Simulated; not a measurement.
# GdBr: parallel and opposed starts

Aim: find out whether GdBr carries moments, and which collinear order costs least.

Calculated with an electronic-structure code; PBEsol with U = 6 eV on Gd f; plane-wave spin-polarised DFT, collinear, default PAW files, self-consistent single point.

### 1. Set-up

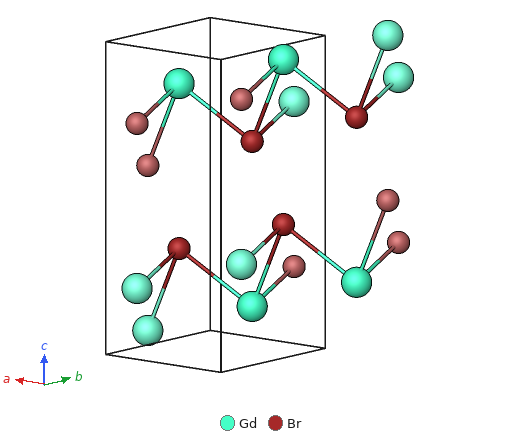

The starting structure, seen from a free direction (gadolinium teal, bromine red). 1×2×1 cells are drawn. Some periodic images of atoms are drawn too.

### 2. Order 1, typed as ferro ++

The first start has every moment pointing the same way.

input.yaml

```yaml
crystal:
  lattice:
    - [3.8642057013, 0.0, 0.0]
    - [-1.9321028506, 3.3465003027, 0.0]
    - [0.0, 0.0, 10.07333812]
  atoms:
    - { symbol: Gd, position: [0.66666667, 0.33333333, 0.85941043], spin: 7.0 }
    - { symbol: Gd, position: [0.33333333, 0.66666667, 0.14058957], spin: 7.0 }
    - { symbol: Br, position: [0.66666667, 0.33333333, 0.33186512] }
    - { symbol: Br, position: [0.33333333, 0.66666667, 0.66813488] }
magnetization:
  spin_polarized: true
kpoints:
  mp_grid: { grid: [8, 8, 4] }
hamiltonian:
  xc: pbesol
  hubbard:
    sites: [{ species: Gd, l: f, u_eff: 6.0 }]
    projectors: ortho-atomic
scf:
  occupations: { method: fermi_dirac, width: 0.05 }
  lower_state_search: "off"
checkpoint:
  write: ground.run
  compress: false
  write_wavefunctions: false
  write_every: 100000
```

On the command line:

```
dft run input.yaml --threads 4 --pin off --max-ram 8192MiB --backend cpu --events-out ev --progress --plain --runs-dir out
```

Numbers of over 12 decimals in the logs are rounded to 6 here.

What it wrote:

```text
Engine: dft, aarch64-unknown-linux-gnu
Pseudopotentials: kind: paw
Pseudopotential: Gd, paw, valence charge 18, recommended cutoff 420 eV (normal), Gd.paw
Pseudopotential: Br, paw, valence charge 7, recommended cutoff 420 eV (normal), Br.paw
Functional definition: PBEsol
  exchange = pbesol_x
  correlation = pbesol_c
Crystal: 4 atoms, lattice volume = 130.264 Å³
Basis set: ecut = 420 eV, 2553 PW (Γ)
Bands: 39, of which v1, the nominal top of the filled ones, is band 25 counted from 1 (24 counted from 0)
Symmetry: 12 space group operations
Space group: P-3m1 (ITA 164), of the structure as read, at distance tolerance 5.1e-5 Å
Magnetic group: BNS 164.85 (UNI 1315), of the structure as read, at distance tolerance 5.1e-5 Å
k-points: 35 of 256
Non-local potential: Gd, projectors of the file, l = 0: 3, l = 1: 2, l = 2: 2, l = 3: 3
Non-local potential: Br, projectors of the file, l = 0: 2, l = 1: 2, l = 2: 2
PAW form: soft (Blöchl's): semilocal exchange-correlation on the pseudo side does not see the compensation charge
PAW frozen core: Gd, regenerated for the run's functional, and the local potential with it (the file was generated under x = pbe(κ = 0.804, μ = 0.219515), c = pbe(β = 0.066725))
PAW frozen core: Br, regenerated for the run's functional, and the local potential with it (the file was generated under x = pbe(κ = 0.804, μ = 0.219515), c = pbe(β = 0.066725))
PAW one-centre angular grid: Gd, 590 points (default); XC on 64 Gauss nodes
PAW one-centre angular grid: Br, 110 points (default); XC on 64 Gauss nodes
Initial density: superposition of atomic densities (chi_scale 0.1, normalization cell, long waves kept whole (reshape's long-wave potential 1.99 eV rms))
Starting moments: Σ|m| = 14 μB on 2 of 4 sites
Initial wavefunctions: pseudopotential atomic-orbital guess
Functional: x = pbesol(κ = 0.804, μ = 0.123457), c = pbesol(β = 0.046)
SCF iter   1: F=—  HF=-23972.638802 eV  |F-HF|=—  |Δ(HF+E_count)|=         —  Δρ=2.22e-1 (↑2.06e-1 ↓2.22e-1)  dr2=9.45e2  dr2_m=4.44e0  M=10.110 μB ∫|m|=10.111 μB  β_m=0.30  ethr=3.10e-3  ⟨swp⟩=8.5  Hψ=13311  notcnv=0  defer=2
preconditioner: auto → Kerker (q_TF=auto, 2.326 Å⁻¹)  [metal: Δε(μ)=0.002 eV  Ē_g=7.472 eV  σ=0.050 eV  W_gap=0.01  n_scr=36 (ndim 8)  ℏωp=19.0 eV  f_vac=0.035  D(μ)=46.05/eV (n_scr^D=1116)]
spin=Collinear: Kerker preconditioning applied to the charge; magnetization (m = ρ↑ − ρ↓) channel mixes plain (no charge-response kernel on spin).
SCF iter   2: F=—  HF=-23963.815371 eV  |F-HF|=—  |Δ(HF+E_count)|=    8.82e0  Δρ=2.52e-1 (↑1.01e-1 ↓2.52e-1)  dr2=1.76e2  dr2_m=9.82e0  M=12.221 μB ∫|m|=12.950 μB  β_m=1.00  ethr=3.10e-3  ⟨swp⟩=9.0  Hψ=11268  notcnv=0  defer=267
SCF iter   3: F=—  HF=-23935.098641 eV  |F-HF|=—  |Δ(HF+E_count)|=    2.87e1  Δρ=1.28e-1 (↑9.77e-2 ↓1.28e-1)  dr2=7.07e1  dr2_m=1.41e1  M=14.931 μB ∫|m|=15.371 μB  β_m=1.00  ethr=3.10e-3  ⟨swp⟩=6.8  Hψ=11821  notcnv=0  defer=135
SCF iter   4: F=—  HF=-23931.469596 eV  |F-HF|=—  |Δ(HF+E_count)|=    3.63e0  Δρ=1.50e-1 (↑2.83e-2 ↓1.50e-1)  dr2=6.28e1  dr2_m=5.06e0  M=11.899 μB ∫|m|=12.073 μB  β_m=0.30  ethr=3.10e-3  ⟨swp⟩=4.6  Hψ=8466  notcnv=0  defer=155
SCF iter   5: F=—  HF=-23933.361998 eV  |F-HF|=—  |Δ(HF+E_count)|=    1.89e0  Δρ=5.75e-2 (↑2.35e-2 ↓5.75e-2)  dr2=1.27e1  dr2_m=7.62e-1  M=15.424 μB ∫|m|=15.517 μB  β_m=1.00  ethr=3.10e-3  ⟨swp⟩=7.1  Hψ=10059  notcnv=0  defer=150
SCF iter   6: F=—  HF=-23932.277321 eV  |F-HF|=—  |Δ(HF+E_count)|=    1.08e0  Δρ=3.06e-2 (↑2.65e-2 ↓3.06e-2)  dr2=5.14e0  dr2_m=2.31e-2  M=15.613 μB ∫|m|=15.695 μB  β_m=1.00  ethr=3.10e-3  ⟨swp⟩=7.9  Hψ=8421  notcnv=0  defer=148
SCF iter   7: F=—  HF=-23931.924489 eV  |F-HF|=—  |Δ(HF+E_count)|=   3.53e-1  Δρ=1.30e-2 (↑1.11e-2 ↓1.30e-2)  dr2=8.89e-1  dr2_m=5.63e-2  M=15.789 μB ∫|m|=15.869 μB  β_m=1.00  ethr=3.10e-3  ⟨swp⟩=7.0  Hψ=9222  notcnv=0  defer=130
SCF iter   8: F=—  HF=-23932.831896 eV  |F-HF|=—  |Δ(HF+E_count)|=   9.07e-1  Δρ=1.34e-2 (↑1.34e-2 ↓7.07e-3)  dr2=6.82e-1  dr2_m=2.03e-2  M=15.893 μB ∫|m|=15.988 μB  β_m=1.00  ethr=1.78e-3  ⟨swp⟩=6.0  Hψ=7524  notcnv=0  defer=148
SCF iter   9: F=—  HF=-23933.091028 eV  |F-HF|=—  |Δ(HF+E_count)|=   2.59e-1  Δρ=1.06e-2 (↑1.06e-2 ↓4.43e-3)  dr2=3.41e-1  dr2_m=2.66e-2  M=15.914 μB ∫|m|=16.007 μB  β_m=1.00  ethr=1.36e-3  ⟨swp⟩=5.4  Hψ=7020  notcnv=0  defer=91
SCF iter  10: F=—  HF=-23933.233751 eV  |F-HF|=—  |Δ(HF+E_count)|=   1.43e-1  Δρ=2.72e-3 (↑2.72e-3 ↓1.18e-3)  dr2=2.72e-2  dr2_m=1.85e-3  M=15.905 μB ∫|m|=15.995 μB  β_m=1.00  ethr=6.82e-4  ⟨swp⟩=5.5  Hψ=6879  notcnv=0  defer=92
[...]
Mixer restart at iter 11: flushing history
spin-set hold released at iteration 11 (site moments contracting): the magnetisation degrees of freedom join the quasi-Newton model from the next iteration; the mixer history was flushed
SCF iter  12: F=—  HF=-23933.361863 eV  |F-HF|=—  |Δ(HF+E_count)|=   2.90e-2  Δρ=2.76e-3 (↑2.76e-3 ↓1.16e-3)  dr2=2.14e-2  dr2_m=1.05e-3  M=15.908 μB ∫|m|=15.998 μB  β_m=0.54  ethr=5.44e-5  ⟨swp⟩=3.9  Hψ=5945  notcnv=0  defer=110
SCF iter  13: F=—  HF=-23933.402307 eV  |F-HF|=—  |Δ(HF+E_count)|=   4.04e-2  Δρ=5.44e-4 (↑4.84e-4 ↓5.44e-4)  dr2=2.24e-3  dr2_m=3.62e-5  M=15.898 μB ∫|m|=15.987 μB  β_m=0.56  ethr=4.28e-5  ⟨swp⟩=3.7  Hψ=5632  notcnv=0  defer=108
SCF iter  14: F=—  HF=-23933.403658 eV  |F-HF|=—  |Δ(HF+E_count)|=   1.35e-3  Δρ=2.69e-4 (↑2.69e-4 ↓2.38e-4)  dr2=5.27e-4  dr2_m=3.22e-5  M=15.896 μB ∫|m|=15.985 μB  β_m=0.78  ethr=4.48e-6  ⟨swp⟩=3.1  Hψ=5221  notcnv=0  defer=109
SCF iter  15: F=—  HF=-23933.404087 eV  |F-HF|=—  |Δ(HF+E_count)|=   4.29e-4  Δρ=8.91e-5 (↑6.54e-5 ↓8.91e-5)  dr2=7.11e-5  dr2_m=1.67e-6  M=15.896 μB ∫|m|=15.985 μB  β_m=0.89  ethr=1.05e-6  ⟨swp⟩=2.0  Hψ=4515  notcnv=0  defer=108
SCF iter  16: F=—  HF=-23933.404149 eV  |F-HF|=—  |Δ(HF+E_count)|=   6.14e-5  Δρ=3.09e-5 (↑2.92e-5 ↓3.09e-5)  dr2=1.62e-5  dr2_m=4.41e-8  M=15.896 μB ∫|m|=15.985 μB  β_m=0.94  ethr=1.42e-7  ⟨swp⟩=2.0  Hψ=3860  notcnv=0  defer=108
SCF iter  17: F=—  HF=-23933.404167 eV  |F-HF|=—  |Δ(HF+E_count)|=   1.79e-5  Δρ=1.24e-5 (↑1.12e-5 ↓1.24e-5)  dr2=4.90e-6  dr2_m=2.56e-9  M=15.897 μB ∫|m|=15.985 μB  β_m=0.97  ethr=3.23e-8  ⟨swp⟩=2.0  Hψ=4376  notcnv=0  defer=108
SCF iter  18: F=—  HF=-23933.404169 eV  |F-HF|=—  |Δ(HF+E_count)|=   2.44e-6  Δρ=5.66e-6 (↑5.16e-6 ↓5.66e-6)  dr2=2.26e-6  dr2_m=1.35e-9  M=15.896 μB ∫|m|=15.985 μB  β_m=0.99  ethr=9.81e-9  ⟨swp⟩=2.0  Hψ=3169  notcnv=0  defer=108
SCF iter  19: F=—  HF=-23933.404169 eV  |F-HF|=—  |Δ(HF+E_count)|=   9.86e-8  Δρ=3.78e-6 (↑3.78e-6 ↓2.26e-6)  dr2=2.58e-7  dr2_m=2.04e-9  M=15.896 μB ∫|m|=15.985 μB  β_m=0.99  ethr=4.51e-9  ⟨swp⟩=2.0  Hψ=3202  notcnv=0  defer=108
SCF iter  20: F=-23933.404169 eV  HF=-23933.404169 eV  |F-HF|=4.37e-9  |Δ(HF+E_count)|=   3.52e-8  Δρ=9.24e-7 (↑9.24e-7 ↓9.08e-7)  dr2=9.14e-9  dr2_m=4.65e-11  M=15.896 μB ∫|m|=15.985 μB  ethr=2.00e-10  ⟨swp⟩=12.0  Hψ=14600  notcnv=0
SCF 1 converged in 20 iterations: F = -23933.404169 eV  dr2 = 9.14e-9
  greatest PAW one-centre occupation: 0.999 electrons in one spin orbital (limit 2), on the Gd atom at site 1 (counted from 0), in its partial waves of l = 0
SCF converged after 20 iterations
Magnetization: 15.8963 μB (32.9482 up, 17.0518 down)
Absolute magnetization: 15.9850 μB (∫|ρ↑−ρ↓|, with the PAW one-centre terms)
Spin contamination: 0.0222 ħ² per cell (⟨S²⟩ above its minimum at these occupations)
Per-site moments (μB) at R_I (Å): [(7.343686, 1.215991), (7.343686, 1.215991), (-0.00601405, 1.215991), (-0.00601405, 1.215991)]
Free energy (F): -23933.404169 eV
Harris-Foulkes:  -23933.404169 eV  (|F-HF|=4.37e-9)
Internal energy: -23933.387327 eV  (E = F + TS)
E sigma→0 (E₀):  -23933.395748 eV
Entropy (-TS):   -0.016842 eV (-4.210 meV/atom)
Fermi energy:    8.510783 eV
--- Per-component energies (eV) ---
  E_band       = -265.471302
  E_kinetic    = 1076.446907
  E_local      = -6573.758384  (includes V_loc(G=0)·N_el)
  E_nonlocal   = 716.326576
  E_hartree    = 2750.838219
  E_xc         = -987.578478
  E_vxc        = -713.971765  (∫ρ·V_xc dr)
  E_hubbard    = 0.120201  (on-site DFT+U / exact-exchange correction)
  E_vhub       = -41.799334  (the Hubbard potential's part of the band-sum identity)
  E_paw        = -17095.749504  (= ΣΔE_a)
  E_vpaw       = -230.386694  (= ΣTr[D̂ρ^β])
  E_aug_tail   = -0.000000  (compensation charges beyond the density's cutoff)
  E_ewald      = -3821.539746
  E_core_change = 1.506882  (= ΣΔE_core)
  E_smearing   = -0.016842  (= −TS)
  E_closure    = -0.000000  (closes the sum)
  Σ components = -23933.404169   (vs F -23933.404169, Δ=0.00e0)
Occupation matrices written to <dir>
```

It took 14 s on 4 threads of Arm Neoverse V1, shared host; peak memory 0.66 GiB.

Reading the cycles: dr2 is the Hartree energy of the density residual (eV), the measure of convergence; HF is the Harris–Foulkes estimate of the energy, which meets the free energy F at convergence.

Site moment by atom:

```tsv
atom	site moment (μB)
Gd1	7.34
Gd2	7.34
Br3	-0.01
Br4	-0.01
```

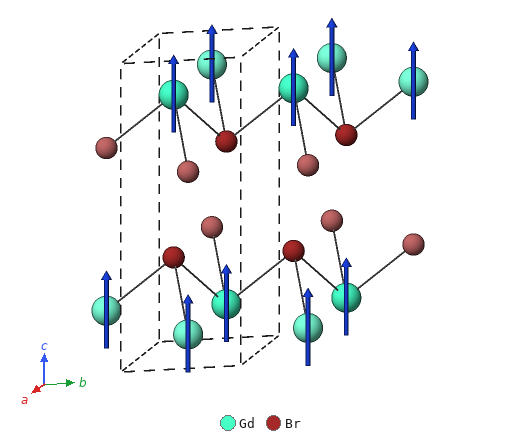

Site moment as arrows, the longest 7.34 μB. Up and down stand for the sign. Arrows give size and sign along the axis of quantisation, drawn up and down the page. 1×2×1 cells are drawn. Some periodic images of atoms are drawn too.

The run ends ferromagnetic, with moments up to 7.34 μB.

### 3. Run 2 (antiferro +−)

Opposed moments come next; the k mesh has the same density, so that energies compare.

input.yaml, the sections that differ from step 2:

```yaml
crystal:
  lattice:
    - [3.8642057013, 0.0, 0.0]
    - [-1.9321028506, 3.3465003027, 0.0]
    - [0.0, 0.0, 10.07333812]
  atoms:
    - { symbol: Gd, position: [0.66666667, 0.33333333, 0.85941043], spin: 7.0 }
    - { symbol: Gd, position: [0.33333333, 0.66666667, 0.14058957], spin: -7.0 }
    - { symbol: Br, position: [0.66666667, 0.33333333, 0.33186512] }
    - { symbol: Br, position: [0.33333333, 0.66666667, 0.66813488] }
output:
  write_density: true
  write_potential: true
  elf: true
  volumetric_format: npy
# magnetization, kpoints, hamiltonian, scf, checkpoint: as in step 2
```

What it wrote:

```text
[...]
Crystal: 4 atoms, lattice volume = 130.264 Å³
Basis set: ecut = 420 eV, 2553 PW (Γ)
Bands: 39, of which v1, the nominal top of the filled ones, is band 25 counted from 1 (24 counted from 0)
Symmetry: 6 space group operations
[...]
k-points: 35 of 256 (time reversal used)
[...]
Starting moments: Σ|m| = 14 μB on 2 of 4 sites
Starting magnetic order: antiferromagnet; an inversion exchanges its spin sublattices: spin-degenerate at every k-point
[...]
SCF iter   1: F=—  HF=-23972.929533 eV  |F-HF|=—  |Δ(HF+E_count)|=         —  Δρ=2.20e-1 (↑2.20e-1 ↓2.20e-1)  dr2=9.65e2  dr2_m=4.45e0  M=-0.000 μB ∫|m|=9.741 μB  β_m=0.30  ethr=3.10e-3  ⟨swp⟩=7.6  Hψ=13251  notcnv=0  defer=12
[...]
SCF iter  21: F=-23933.248579 eV  HF=-23933.248579 eV  |F-HF|=4.79e-9  |Δ(HF+E_count)|=   2.98e-9  Δρ=4.91e-7 (↑4.91e-7 ↓4.83e-7)  dr2=7.71e-9  dr2_m=4.30e-11  M=-0.000 μB ∫|m|=15.815 μB  ethr=2.00e-10  ⟨swp⟩=13.5  Hψ=14504  notcnv=0
SCF 1 converged in 21 iterations: F = -23933.248579 eV  dr2 = 7.71e-9
[...]
SCF converged after 21 iterations
Magnetization: -0.0000 μB (25.0000 up, 25.0000 down)
Absolute magnetization: 15.8145 μB (∫|ρ↑−ρ↓|, with the PAW one-centre terms)
[...]
Per-site moments (μB) at R_I (Å): [(7.277088, 1.215991), (-7.277088, 1.215991), (0.014226, 1.215991), (-0.014226, 1.215991)]
Free energy (F): -23933.248579 eV
[...]
Internal energy: -23933.231923 eV  (E = F + TS)
E sigma→0 (E₀):  -23933.240251 eV
Entropy (-TS):   -0.016655 eV (-4.164 meV/atom)
Fermi energy:    8.324483 eV
[...]
--- Band table (eV; the first three rows and the last of 70) ---
  k-point 0 ↑: bands = [... 21 lower, 5.1148, 5.1148, 6.2366, 8.1207, 9.3943, 9.3943, 9.9654, 10.3282, ... 10 higher]
  k-point 1 ↑: bands = [... 21 lower, 5.1301, 5.1301, 6.4466, 7.9716, 9.3933, 9.3933, 9.9400, 10.3176, ... 10 higher]
  k-point 2 ↑: bands = [... 21 lower, 5.1412, 5.1412, 6.6958, 7.7721, 9.3923, 9.3923, 9.9229, 10.3071, ... 10 higher]
  k-point 34 ↓: bands = [... 21 lower, 4.1927, 4.2892, 7.6951, 7.7947, 8.6350, 9.6426, 10.3008, 10.8375, ... 10 higher]
Occupation matrices written to <dir>
```

The job ended after 23 s (4 threads; peak memory 0.64 GiB).

Site moment by atom:

```tsv
atom	site moment (μB)
Gd1	7.28
Gd2	-7.28
Br3	0.01
Br4	-0.01
```

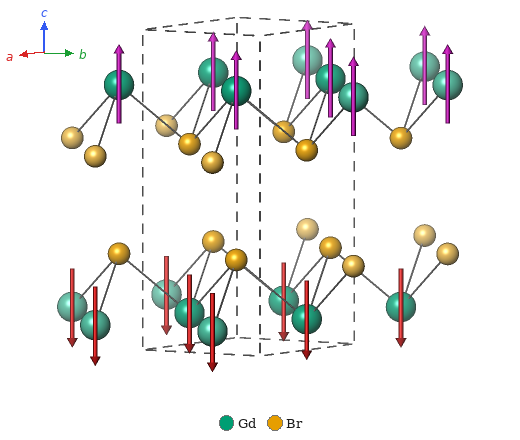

Site moment as arrows, the longest 7.28 μB. Up and down stand for the sign. Arrows give size and sign along the axis of quantisation, drawn up and down the page. The two directions have two colours. 2×2×1 cells are drawn. Some periodic images of atoms are drawn too.

The run ends antiferromagnetic, with moments up to 7.28 μB, 38.9 meV an atom above the first run in free energy.

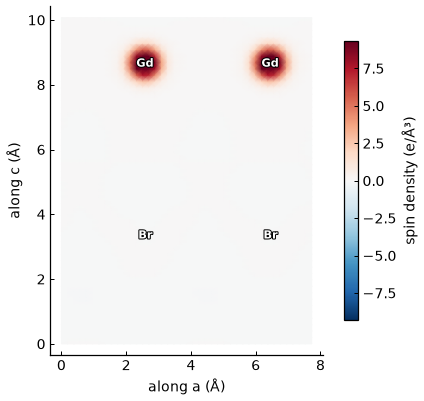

Spin density in the ac plane at fractional y = 0.333, with atoms of Gd and Br within 0.2 Å of it.

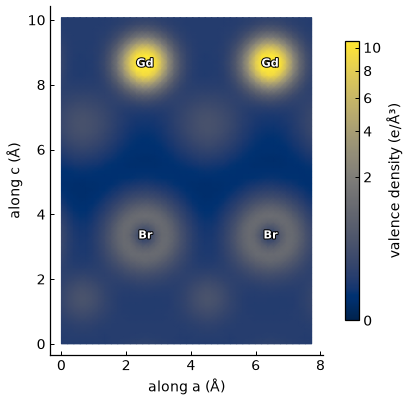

Valence density in the ac plane at fractional y = 0.333, with atoms of Gd and Br within 0.2 Å of it. It is the smooth field of the valence electrons, not physical close to the nuclei. The colour scale is stretched toward low values.

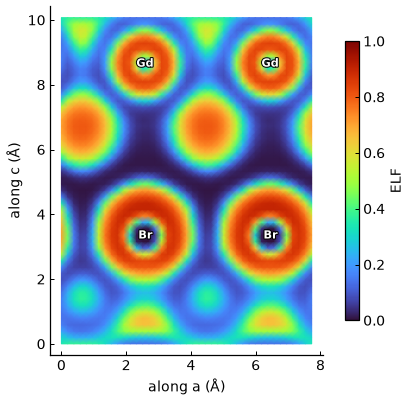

ELF in the ac plane at fractional y = 0.333, with atoms of Gd and Br within 0.2 Å of it. It is the smooth field of the valence electrons, not physical close to the nuclei.

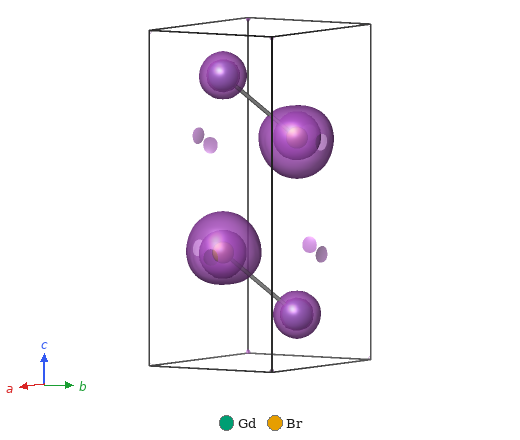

Surface of ELF = 0.82.

[end of part 1 of 2]

[Logs and program files are shortened in this print: banners, set-up blocks, solver, clock and traceback lines can be left out without a mark of their own.]

[Logs are printed without paths, hosts, clocks, repeated set-up lines and the standing remarks that a program may print on its own settings, such as how far it seeks lower states.]

[Hosts, paths, dates, database ids (printed as entryN), source tags and the programs' standing remarks are cut or masked in the printed files.]

[Where a cell is said to come from a database of computed structures, the database is the Materials Project.]
